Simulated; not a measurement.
**CaO (Fm-3m): Br_O, q = −1**

Aim: the structure, spin and electronic states of Br_O in CaO (Fm-3m) with charge −1. The model is a cell of 54 host atoms with 1 O taken out and 1 Br put in.

Program: an electronic-structure code. Level of theory: plane-wave PAW DFT, r2SCAN; relaxation and single points of a defect supercell at fixed charge in a uniform background. Results are calculated unless marked as measured.

## (1) Starting point

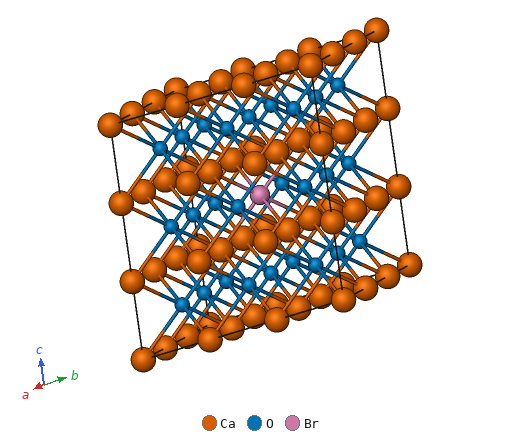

The cell as given, slightly off an axis (calcium orange, oxygen blue, bromine pink). Bonds to atoms that aren't drawn are left out. Some periodic images of atoms are drawn too.

The cell holds 54 atoms: 27 Ca, 26 O and 1 Br. Its edges and angles: a = 10.173 Å, b = 10.173 Å, c = 10.173 Å, α = 60.0°, β = 60.0°, γ = 60.0°. It derives from CaO (space group Fm-3m). Nearest the centre at fractional (0.500, 0.500, 0.500): Br28 at 0.00 Å, Ca51 at 2.40 Å, Ca47 at 2.40 Å, Ca35 at 2.40 Å, Ca45 at 2.40 Å, Ca29 at 2.40 Å, Ca33 at 2.40 Å, O22 at 3.39 Å. The cell carries charge −1.

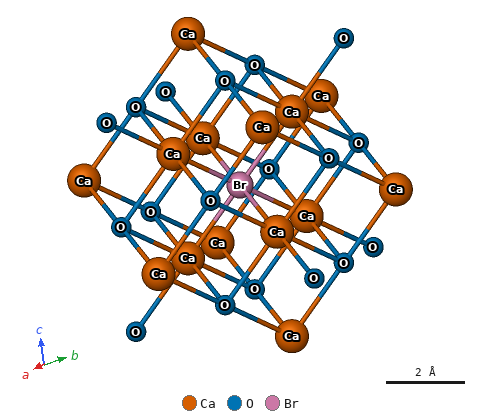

The atoms within 5 Å of the centre.

Screening for the image-charge correction: ε∞ = 3.85, ε0 = 16.67, computed on the host (DFPT, PBEsol, on the r2SCAN cell), and a cell off the functional's own equilibrium shifts the ionic part.

The cell's shortest repeat is 10.2 Å.

The run is spin-polarised, with the moment locked to 2 μB.

## (2) Geometry, r2SCAN

Each atom starts 0.05 Å or so off its site in a random direction: a symmetric start keeps its symmetry, and would miss off-centre moves and Jahn–Teller distortions. Forces are taken at one point at (¼, ¼, ¼). The cell holds 1 electron more than the neutral one, with a uniform background that keeps it neutral on the whole. The moment is locked at 2 μB to get this spin state; other moments, where tried, are runs of their own.

qm1_M2.relax/input.yaml

```yaml
crystal:
  lattice:
    - [0.0, 7.19307716, 7.19307716]
    - [7.19307716, 0.0, 7.19307716]
    - [7.19307716, 7.19307716, 0.0]
  atoms:
    - { symbol: Ca, position: [0.0, 0.0, 0.0] }
    - { symbol: O, position: [0.16666667, 0.16666667, 0.16666667] }
    - { symbol: Ca, position: [0.0, 0.0, 0.33333333] }
    - { symbol: O, position: [0.16666667, 0.16666667, 0.5] }
    - { symbol: Ca, position: [0.0, 0.0, 0.66666667] }
    - { symbol: O, position: [0.16666667, 0.16666667, 0.83333333] }
    - { symbol: Ca, position: [0.0, 0.33333333, 0.0] }
    - { symbol: O, position: [0.16666667, 0.5, 0.16666667] }
    - { symbol: Ca, position: [0.0, 0.33333333, 0.33333333] }
    - { symbol: O, position: [0.16666667, 0.5, 0.5] }
    - { symbol: Ca, position: [0.0, 0.33333333, 0.66666667] }
    - { symbol: O, position: [0.16666667, 0.5, 0.83333333] }
    - { symbol: Ca, position: [0.0, 0.66666667, 0.0] }
    - { symbol: O, position: [0.16666667, 0.83333333, 0.16666667] }
    - { symbol: Ca, position: [0.0, 0.66666667, 0.33333333] }
    - { symbol: O, position: [0.16666667, 0.83333333, 0.5] }
    - { symbol: Ca, position: [0.0, 0.66666667, 0.66666667] }
    - { symbol: O, position: [0.16666667, 0.83333333, 0.83333333] }
    - { symbol: Ca, position: [0.33333333, 0.0, 0.0] }
    - { symbol: O, position: [0.5, 0.16666667, 0.16666667] }
    - { symbol: Ca, position: [0.33333333, 0.0, 0.33333333] }
    - { symbol: O, position: [0.5, 0.16666667, 0.5] }
    - { symbol: Ca, position: [0.33333333, 0.0, 0.66666667] }
    - { symbol: O, position: [0.5, 0.16666667, 0.83333333] }
    - { symbol: Ca, position: [0.33333333, 0.33333333, 0.0] }
    - { symbol: O, position: [0.5, 0.5, 0.16666667] }
    - { symbol: Ca, position: [0.33333333, 0.33333333, 0.33333333] }
    - { symbol: Br, position: [0.5, 0.5, 0.5] }
    - { symbol: Ca, position: [0.33333333, 0.33333333, 0.66666667] }
    - { symbol: O, position: [0.5, 0.5, 0.83333333] }
    - { symbol: Ca, position: [0.33333333, 0.66666667, 0.0] }
    - { symbol: O, position: [0.5, 0.83333333, 0.16666667] }
    - { symbol: Ca, position: [0.33333333, 0.66666667, 0.33333333] }
    - { symbol: O, position: [0.5, 0.83333333, 0.5] }
    - { symbol: Ca, position: [0.33333333, 0.66666667, 0.66666667] }
    - { symbol: O, position: [0.5, 0.83333333, 0.83333333] }
    - { symbol: Ca, position: [0.66666667, 0.0, 0.0] }
    - { symbol: O, position: [0.83333333, 0.16666667, 0.16666667] }
    - { symbol: Ca, position: [0.66666667, 0.0, 0.33333333] }
    - { symbol: O, position: [0.83333333, 0.16666667, 0.5] }
    - { symbol: Ca, position: [0.66666667, 0.0, 0.66666667] }
    - { symbol: O, position: [0.83333333, 0.16666667, 0.83333333] }
    - { symbol: Ca, position: [0.66666667, 0.33333333, 0.0] }
    - { symbol: O, position: [0.83333333, 0.5, 0.16666667] }
    - { symbol: Ca, position: [0.66666667, 0.33333333, 0.33333333] }
    - { symbol: O, position: [0.83333333, 0.5, 0.5] }
    - { symbol: Ca, position: [0.66666667, 0.33333333, 0.66666667] }
    - { symbol: O, position: [0.83333333, 0.5, 0.83333333] }
    - { symbol: Ca, position: [0.66666667, 0.66666667, 0.0] }
    - { symbol: O, position: [0.83333333, 0.83333333, 0.16666667] }
    - { symbol: Ca, position: [0.66666667, 0.66666667, 0.33333333] }
    - { symbol: O, position: [0.83333333, 0.83333333, 0.5] }
    - { symbol: Ca, position: [0.66666667, 0.66666667, 0.66666667] }
    - { symbol: O, position: [0.83333333, 0.83333333, 0.83333333] }
  host:
    repeats: [3, 3, 3]
    atoms:
      - { symbol: Ca, position: [0.0, 0.0, 0.0] }
      - { symbol: O, position: [0.5, 0.5, 0.5] }
total_charge: -1
basis:
  ecutwfc: 500
  xc_grid: 2
hamiltonian:
  xc: r2scan
  pseudopotentials: { kind: paw, paw: { folder: soft_1 } }
kpoints:
  mp_grid: { grid: [1, 1, 1], shift: [0.25, 0.25, 0.25] }
magnetization:
  spin_polarized: true
  initial_magnetization: 2
  spin_locking: { lock_magnetization: hard }
scf:
  occupations: { method: fixed }
  max_iter: 80
output:
  forces: true
  charged_corrections:
    epsilon: 3.85
    static_epsilon: 16.67
    defect_position: [0.5, 0.5, 0.5]
relax:
  f_tol: 0.02
  max_steps: 80
  random_displacement: { amplitude: 0.05, seed: 916 }
checkpoint:
  write: "../qm1_M2.relax.run"
  compress: false
  write_wavefunctions: true
  write_every: 100000
```

Command:

```sh
$ dft run input.yaml --threads 4 --pin off --max-ram 7536MiB --backend cpu --events-out ev --progress --plain --runs-dir out
```

Numbers of over 12 decimals in the logs are rounded to 6 here.

The program printed:

```text
[... repeated set-up lines and file paths are left out, and long positions are rounded to six places ...]
Warning: This run holds its total moment fixed (magnetization.spin_locking.lock_magnetization: hard) and mixes its density by anderson or broyden (scf.mixing.algorithm, typed or taken by auto). [...]
Engine: dft, aarch64-unknown-linux-gnu
Pseudopotentials: kind: paw
Pseudopotential: Ca, paw, valence charge 10, recommended cutoff 500 eV (meta_gga), soft_1/Ca.paw
Pseudopotential: O, paw, valence charge 6, recommended cutoff 500 eV (meta_gga), soft_1/O.paw
Pseudopotential: Br, paw, valence charge 7, recommended cutoff 500 eV (meta_gga), soft_1/Br.paw
Functional definition: r2SCAN
  parameter k0 = 0.174
  parameter k1 = 0.065
  parameter a1 = 4.9479
  exchange = r2scan_x(k0 = k0, k1 = k1, a1 = a1)
  correlation = r2scan_c
Crystal: 54 atoms, lattice volume = 744.345 Å³
Basis set: ecut = 500 eV, 18883 PW (Γ), exchange–correlation on 150×150×150 points (8 copies of the dense FFT grid, shifted against one another)
Bands: 272, of which v1, the nominal top of the filled ones, is band 217 counted from 1 (216 counted from 0)
Symmetry: 1 space group operations
k-points: 1
Non-local potential: Ca, projectors of the file, l = 0: 3, l = 1: 2, l = 2: 2
Non-local potential: O, projectors of the file, l = 0: 2, l = 1: 2, l = 2: 1
Non-local potential: Br, projectors of the file, l = 0: 2, l = 1: 2, l = 2: 2
PAW form: soft (Blöchl's): semilocal exchange-correlation on the pseudo side does not see the compensation charge
PAW frozen core: Ca, regenerated for the run's functional (the file was generated under x = pbe(κ = 0.804, μ = 0.219515), c = pbe(β = 0.066725))
PAW frozen core: O, regenerated for the run's functional (the file was generated under x = pbe(κ = 0.804, μ = 0.219515), c = pbe(β = 0.066725))
PAW frozen core: Br, regenerated for the run's functional (the file was generated under x = pbe(κ = 0.804, μ = 0.219515), c = pbe(β = 0.066725))
PAW one-centre angular grid: Ca, 302 points (default); XC on 160 Gauss nodes
PAW one-centre angular grid: O, 302 points (default); XC on 160 Gauss nodes
PAW one-centre angular grid: Br, 302 points (default); XC on 160 Gauss nodes
Initial density: superposition of atomic densities (chi_scale 0.1, normalization cell, long waves kept (reshape's long-wave potential 0.06 eV rms))
Starting moments: Σ|m| = 2 μB on 54 of 54 sites
Initial wavefunctions: pseudopotential atomic-orbital guess
Functional: x = r2scan, c = r2scan; τ floored in thin density (d = 2e-4 eV/Å³)
SCF iter   1: F=—  HF=-66849.875209 eV  |F-HF|=—  |Δ(HF+E_count)|=         —  Δρ=4.62e-2 (↑4.62e-2 ↓4.48e-2)  dr2=5.33e1  dr2_τ=3.35e-1  dr2_m=4.94e-2  M=2.000 μB ∫|m|=2.006 μB  β_m=1.20  ethr=3.10e-3  ⟨swp⟩=8.5  Hψ=3223  notcnv=0  defer=103
preconditioner: auto → Resta (q_TF=auto, 2.494 Å⁻¹)  ε∞=3.1  [insulator: Δε(μ)=0.061 eV  Ē_g=18.256 eV  n_scr=180 (ndim 8)  ℏωp=26.5 eV  f_vac=0.000  ε∞_Penn≈3.1]
spin=Collinear: Resta preconditioning applied to the charge; magnetization (m = ρ↑ − ρ↓) channel mixes plain (no charge-response kernel on spin).
SCF iter   2: F=—  HF=-66843.986495 eV  |F-HF|=—  |Δ(HF+E_count)|=    5.89e0  Δρ=1.85e-2 (↑1.85e-2 ↓1.84e-2)  dr2=1.04e1  dr2_τ=2.27e-1  dr2_m=2.26e-3  M=2.000 μB ∫|m|=2.053 μB  β_m=1.20  ethr=3.10e-3  ⟨swp⟩=3.0  Hψ=900  notcnv=0  defer=105  κ⁻¹=1.0e0(r=1)
SCF iter   3: F=—  HF=-66843.696410 eV  |F-HF|=—  |Δ(HF+E_count)|=   2.90e-1  Δρ=1.16e-2 (↑1.15e-2 ↓1.16e-2)  dr2=4.37e0  dr2_τ=4.77e-2  dr2_m=3.06e-4  M=2.000 μB ∫|m|=2.074 μB  β_m=1.20  ethr=2.39e-3  ⟨swp⟩=3.0  Hψ=1166  notcnv=0  defer=101  κ⁻¹=3.2e-2(r=2)
SCF iter   4: F=—  HF=-66844.849303 eV  |F-HF|=—  |Δ(HF+E_count)|=    1.15e0  Δρ=4.61e-3 (↑4.58e-3 ↓4.61e-3)  dr2=5.57e-1  dr2_τ=8.52e-3  dr2_m=7.40e-4  M=2.000 μB ∫|m|=2.100 μB  β_m=1.20  ethr=1.01e-3  ⟨swp⟩=2.5  Hψ=877  notcnv=0  defer=101  κ⁻¹=7.0e-3(r=3)
SCF iter   5: F=—  HF=-66845.016208 eV  |F-HF|=—  |Δ(HF+E_count)|=   1.67e-1  Δρ=2.68e-3 (↑2.66e-3 ↓2.68e-3)  dr2=1.24e-1  dr2_τ=3.06e-3  dr2_m=6.77e-5  M=2.000 μB ∫|m|=2.119 μB  β_m=1.20  ethr=1.28e-4  ⟨swp⟩=3.0  Hψ=957  notcnv=0  defer=104  κ⁻¹=7.3e-4(r=4)
SCF iter   6: F=—  HF=-66845.048699 eV  |F-HF|=—  |Δ(HF+E_count)|=   3.25e-2  Δρ=5.92e-4 (↑5.39e-4 ↓5.92e-4)  dr2=5.65e-3  dr2_τ=1.62e-4  dr2_m=1.96e-4  M=2.000 μB ∫|m|=2.126 μB  β_m=1.20  ethr=2.86e-5  ⟨swp⟩=3.0  Hψ=762  notcnv=0  defer=105  κ⁻¹=1.3e-4(r=5)
SCF iter   7: F=—  HF=-66845.052968 eV  |F-HF|=—  |Δ(HF+E_count)|=   4.27e-3  Δρ=2.82e-4 (↑2.82e-4 ↓2.74e-4)  dr2=1.06e-3  dr2_τ=5.83e-5  dr2_m=1.49e-5  M=2.000 μB ∫|m|=2.122 μB  β_m=1.20  ethr=1.30e-6  ⟨swp⟩=2.0  Hψ=665  notcnv=0  defer=106  κ⁻¹=2.4e-5(r=6)
SCF iter   8: F=—  HF=-66845.054047 eV  |F-HF|=—  |Δ(HF+E_count)|=   1.08e-3  Δρ=1.72e-4 (↑1.71e-4 ↓1.72e-4)  dr2=3.83e-4  dr2_τ=2.16e-5  dr2_m=3.15e-6  M=2.000 μB ∫|m|=2.119 μB  β_m=1.20  ethr=2.44e-7  ⟨swp⟩=2.5  Hψ=835  notcnv=0  defer=106  κ⁻¹=4.8e-6(r=7)
SCF iter   9: F=—  HF=-66845.054546 eV  |F-HF|=—  |Δ(HF+E_count)|=   4.99e-4  Δρ=7.80e-5 (↑7.40e-5 ↓7.80e-5)  dr2=1.08e-4  dr2_τ=3.42e-6  dr2_m=3.74e-7  M=2.000 μB ∫|m|=2.118 μB  β_m=1.20  ethr=8.83e-8  ⟨swp⟩=2.5  Hψ=888  notcnv=0  defer=106  κ⁻¹=7.3e-7(r=8)
SCF iter  10: F=—  HF=-66845.054616 eV  |F-HF|=—  |Δ(HF+E_count)|=   7.01e-5  Δρ=2.98e-5 (↑2.96e-5 ↓2.98e-5)  dr2=1.42e-5  dr2_τ=4.91e-7  dr2_m=3.97e-7  M=2.000 μB ∫|m|=2.117 μB  β_m=1.20  ethr=2.49e-8  ⟨swp⟩=2.5  Hψ=835  notcnv=0  defer=106  κ⁻¹=1.1e-6(r=8)
SCF iter  11: F=—  HF=-66845.054626 eV  |F-HF|=—  |Δ(HF+E_count)|=   9.88e-6  Δρ=1.54e-5 (↑1.49e-5 ↓1.54e-5)  dr2=4.84e-6  dr2_τ=1.14e-7  dr2_m=1.36e-7  M=2.000 μB ∫|m|=2.117 μB  β_m=1.20  ethr=2.30e-9  ⟨swp⟩=4.5  Hψ=1471  notcnv=0  κ⁻¹=8.2e-7(r=8)
SCF iter  12: F=-66845.054628 eV  HF=-66845.054628 eV  |F-HF|=5.68e-8  |Δ(HF+E_count)|=   2.03e-6  Δρ=7.55e-6 (↑7.55e-6 ↓6.85e-6)  dr2=1.14e-6  dr2_τ=2.21e-8  dr2_m=2.02e-8  M=2.000 μB ∫|m|=2.116 μB  ethr=1.12e-9  ⟨swp⟩=4.5  Hψ=1450  notcnv=0
SCF 1 converged in 12 iterations: F = -66845.054628 eV  dr2 = 1.14e-6
  greatest PAW one-centre occupation: 0.995 electrons in one spin orbital (limit 2), on the Ca atom at site 52 (counted from 0), in its partial waves of l = 0
relax step   1: F+E_penalty+E_count = -66845.05462782 eV  Δ(F+E_penalty+E_count) = +0.000e0 eV  max|allowed force component| = 4.815e0 eV/Å  Δτ_max = 0.0000 Å  (12 SCF iters, dr2 threshold 1.00e-5 eV, accepted)
[... the SCF cycles and remarks between the steps are left out from here to the last step ...]
[...]
SCF iter   3: F=—  HF=-66848.321760 eV  |F-HF|=—  |Δ(HF+E_count)|=   2.59e-4  Δρ=1.14e-4 (↑1.13e-4 ↓1.14e-4)  dr2=3.19e-4  dr2_τ=5.74e-6  dr2_m=2.04e-7  M=2.000 μB ∫|m|=2.228 μB  β_m=1.20  ethr=2.94e-7  ⟨swp⟩=2.0  Hψ=797  notcnv=0  defer=104  κ⁻¹=3.9e-2(r=2)
SCF iter   4: F=—  HF=-66848.321749 eV  |F-HF|=—  |Δ(HF+E_count)|=   1.00e-5  Δρ=4.48e-5 (↑4.33e-5 ↓4.48e-5)  dr2=3.53e-5  dr2_τ=1.09e-6  dr2_m=8.52e-8  M=2.000 μB ∫|m|=2.228 μB  β_m=1.20  ethr=7.36e-8  ⟨swp⟩=2.0  Hψ=826  notcnv=0  defer=96  κ⁻¹=1.9e-3(r=3)
SCF iter   5: F=—  HF=-66848.323209 eV  |F-HF|=—  |Δ(HF+E_count)|=   1.46e-3  Δρ=1.99e-5 (↑1.99e-5 ↓1.96e-5)  dr2=8.69e-6  dr2_τ=2.18e-7  dr2_m=1.96e-8  M=2.000 μB ∫|m|=2.228 μB  β_m=1.20  ethr=8.12e-9  ⟨swp⟩=2.0  Hψ=604  notcnv=0  defer=96  κ⁻¹=2.5e-4(r=4)
SCF iter   6: F=—  HF=-66848.323210 eV  |F-HF|=—  |Δ(HF+E_count)|=   9.21e-7  Δρ=5.62e-6 (↑5.21e-6 ↓5.62e-6)  dr2=8.19e-7  dr2_τ=1.51e-8  dr2_m=2.47e-8  M=2.000 μB ∫|m|=2.228 μB  β_m=1.20  ethr=2.00e-9  ⟨swp⟩=2.0  Hψ=827  notcnv=0  defer=96  κ⁻¹=5.5e-5(r=5)
SCF iter   7: F=—  HF=-66848.323210 eV  |F-HF|=—  |Δ(HF+E_count)|=   1.60e-7  Δρ=3.94e-6 (↑3.94e-6 ↓3.86e-6)  dr2=2.78e-7  dr2_τ=7.14e-9  dr2_m=6.39e-10  M=2.000 μB ∫|m|=2.228 μB  β_m=1.20  ethr=1.89e-10  ⟨swp⟩=2.0  Hψ=610  notcnv=0  defer=96  κ⁻¹=8.6e-6(r=6)
SCF iter   8: F=—  HF=-66848.323210 eV  |F-HF|=—  |Δ(HF+E_count)|=   6.06e-8  Δρ=1.67e-6 (↑1.60e-6 ↓1.67e-6)  dr2=3.20e-8  dr2_τ=1.20e-9  dr2_m=5.30e-10  M=2.000 μB ∫|m|=2.228 μB  β_m=1.20  ethr=2.30e-11  ⟨swp⟩=3.5  Hψ=1421  notcnv=0  κ⁻¹=1.9e-6(r=7)
SCF iter   9: F=-66848.323210 eV  HF=-66848.323210 eV  |F-HF|=3.06e-9  |Δ(HF+E_count)|=   1.58e-8  Δρ=7.25e-7 (↑7.25e-7 ↓7.19e-7)  dr2=7.76e-9  dr2_τ=2.29e-10  dr2_m=2.89e-11  M=2.000 μB ∫|m|=2.228 μB  ethr=7.37e-12  ⟨swp⟩=3.0  Hψ=989  notcnv=0
SCF 5 converged in 9 iterations: F = -66848.323210 eV  dr2 = 7.76e-9
relax step   5: F+E_penalty+E_count = -66848.32321034 eV  Δ(F+E_penalty+E_count) = -3.415e-3 eV  max|allowed force component| = 1.194e-2 eV/Å  Δτ_max = 0.0086 Å  (9 SCF iters, accepted)
NSCF: frozen V_eff on 1 k-points
the band table was solved once a step of the walk had ended and its energy, with any forces and stress, was formed, with the checks that follow a solve (2501 applications of the Hamiltonian). They found nothing against the state; [...]
iter 1 solved again at ethr=1.78e-12 eV; its pass at ethr=3.10e-3 eV (dr2=7.72e-9 eV) is discarded
SCF iter   1: F=—  HF=-66848.323210 eV  |F-HF|=—  |Δ(HF+E_count)|=         —  Δρ=7.24e-7 (↑7.24e-7 ↓7.18e-7)  dr2=7.70e-9  dr2_τ=2.30e-10  dr2_m=2.93e-11  M=2.000 μB ∫|m|=2.228 μB  β_m=1.20  ethr=1.78e-12  ⟨swp⟩=2.0  Hψ=1895  notcnv=0
SCF iter   2: F=-66848.323210 eV  HF=-66848.323210 eV  |F-HF|=2.08e-9  |Δ(HF+E_count)|=   1.83e-9  Δρ=5.26e-7 (↑5.24e-7 ↓5.26e-7)  dr2=4.25e-9  dr2_τ=1.24e-10  dr2_m=1.67e-12  M=2.000 μB ∫|m|=2.228 μB  ethr=1.78e-12  ⟨swp⟩=2.0  Hψ=932  notcnv=0
SCF 6 converged in 2 iterations: F = -66848.323210 eV  dr2 = 4.25e-9
NSCF: frozen V_eff on 1 k-points
the band table was solved once a step of the walk had ended and its energy, with any forces and stress, was formed, with the checks that follow a solve (1715 applications of the Hamiltonian). They found nothing against the state; [...]
SCF converged after 2 iterations
Stability not checked: this state was not tested for a lower state beside it, because the mixer in use, unlike msr1, does not test its closes by its own steps (another_mixer; see scf.mixing.algorithm and scf.lower_state_search)
Magnetization: 2.0000 μB (218.0000 up, 216.0000 down)
Absolute magnetization: 2.2305 μB (∫|ρ↑−ρ↓|, with the PAW one-centre terms)
Spin contamination: 0.0010 ħ² per cell (⟨S²⟩ above its minimum at these occupations)
Per-site moments (μB) at R_I (Å): [(0.020403, 0.966111), (-0.00202878, 0.989333), (0.027933, 0.982116), [... 51 left out ...]
Free energy (F): -66848.323210 eV
Harris-Foulkes:  -66848.323210 eV  (|F-HF|=2.08e-9)
Internal energy: -66848.323210 eV  (E = F + TS)
E sigma→0 (E₀):  -66848.323210 eV
Fermi energy:    12.144182 (↑ 12.144182, ↓ 7.550225) eV
--- Per-component energies (eV) ---
  E_band       = -2922.450516
  E_kinetic    = 11532.245739
  E_local      = -23820.106366  (includes V_loc(G=0)·N_el)
  E_nonlocal   = 3820.478553
  E_hartree    = 7932.245146
  E_xc         = -5534.023436
  E_vxc        = -7735.096122  (∫ρ·V_xc dr)
  E_paw        = -30142.100359  (= ΣΔE_a)
  E_vpaw       = -3055.899173  (= ΣTr[D̂ρ^β])
  E_aug_tail   = 0.006953  (compensation charges beyond the density's cutoff)
  E_vtau       = 471.429605  (kinetic-family band-sum trace: ∫τ·v_τ [+ j·A + Jᵃ·Aᵃ] dr)
  E_ewald      = -30630.122808
  E_core_change = -6.946632  (= ΣΔE_core)
  E_smearing   = -0.000000  (= −TS)
  E_closure    = -0.000000  (closes the sum)
  E_deformation_potential = -19.558218  (in the stress; not in F)
  Σ components = -66848.323210   (vs F -66848.323210, Δ=0.00e0)
--- Forces (eV/Å), atoms counted from 1 ---
  atom   1  Ca    -0.00002824    -0.00122306    -0.00235693
  atom   2  O      0.00040216    -0.00177158     0.00529869
  [... 9 atoms left out ...]
  atom  12  O     -0.00301457     0.00443706     0.00085400
  [... 15 atoms left out ...]
  atom  28  Br     0.00202107    -0.00009325     0.00167664
  atom  29  Ca     0.00826913     0.01056537     0.00568335
  atom  30  O      0.00073001     0.00141244     0.00110359
  [... 1 atom left out ...]
  atom  32  O     -0.00284691    -0.00107702     0.00446844
  atom  33  Ca    -0.00402611    -0.00018731     0.00876764
  [... 1 atom left out ...]
  atom  35  Ca     0.00378427     0.00487471    -0.01161615
  [... 9 atoms left out ...]
  atom  45  Ca    -0.00278603    -0.00342067     0.00889832
  [... 1 atom left out ...]
  atom  47  Ca     0.00288903     0.00175648    -0.01202121
  [... 3 atoms left out ...]
  atom  51  Ca    -0.00752288    -0.00818024    -0.00732098
  [... 3 atoms left out ...]
  max |Σ_I F_I| component: 2.47e-2 eV/Å
--- Charged-cell corrections in eV (Makov–Payne, q = -1.000 e, ε = 16.670) ---
  F (periodic)     = -66848.323210  (uncorrected; the corrections below are reported, never added to it)
  E_corr1          = +0.137647  (monopole, q²α_M/2εL)
  F Makov-Payne    = -66848.185563  (F + E_corr1; no measured alignment; for a localised charge, not one spread in a band: unchecked)
  no potential alignment in this run, which stands beside a crystal: run the host's input off dft write-host-input, and read the two finished runs by dft place-levels (neither reads a slab, a wire or a sheet, whose cell leaves a vacuum)
--- Band table (eV) ---
  k-point 0 ↑: bands = ["-31.3716", "-31.3494", "-31.3452", "-31.3451", [... 264 left out ...] "15.9500", "16.0071", "16.0080", "16.0887"]
  k-point 0 ↓: bands = ["-31.3219", "-31.2988", "-31.2943", "-31.2941", [... 264 left out ...] "16.0244", "16.0832", "16.0842", "16.1516"]
--- Relaxed structure (5 steps of the walk, 5 accepted, 0 SCFs on fresh bases) ---
  F+E_penalty+E_count = -66848.32321034 eV   max|allowed force component| = 1.194e-2 eV/Å
  atoms:
    - { symbol: Ca, position: [-0.000152, 0.000141, 0.000125] }
    - { symbol: O, position: [0.166165, 0.166436, 0.166657] }
    [... 9 atoms left out ...]
    - { symbol: O, position: [0.165352, 0.500189, 0.834558] }
    [... 15 atoms left out ...]
    - { symbol: Br, position: [0.499845, 0.500083, 0.500122] }
    - { symbol: Ca, position: [0.316330, 0.316678, 0.684158] }
    - { symbol: O, position: [0.500395, 0.500743, 0.833698] }
    [... 1 atom left out ...]
    - { symbol: O, position: [0.499759, 0.834494, 0.165835] }
    - { symbol: Ca, position: [0.316306, 0.684203, 0.316755] }
    [... 1 atom left out ...]
    - { symbol: Ca, position: [0.315829, 0.683664, 0.683463] }
    [... 9 atoms left out ...]
    - { symbol: Ca, position: [0.683901, 0.316600, 0.316727] }
    [... 1 atom left out ...]
    - { symbol: Ca, position: [0.683369, 0.316125, 0.683503] }
    [... 3 atoms left out ...]
    - { symbol: Ca, position: [0.683305, 0.683599, 0.316114] }
    [... 3 atoms left out ...]
```

Elapsed: 4.1 min, on 4 threads of Arm Neoverse V1, shared host; peak memory 3.2 GiB.

(Part 1 of 2 ends here.)

[Logs are printed without paths, hosts, clocks, repeated set-up lines and the standing remarks that a program may print on its own settings, such as how far it seeks lower states.]

[Hosts, paths, dates, database ids (printed as entryN), source tags and the programs' standing remarks are cut or masked in the printed files.]

[A defect's name tells the site on which it was built; relaxed atoms can leave that site.]

[For some hosts the program warned that the k-mesh of the response run may be too coarse for force constants and the static dielectric constant; such warnings are not shown here.]
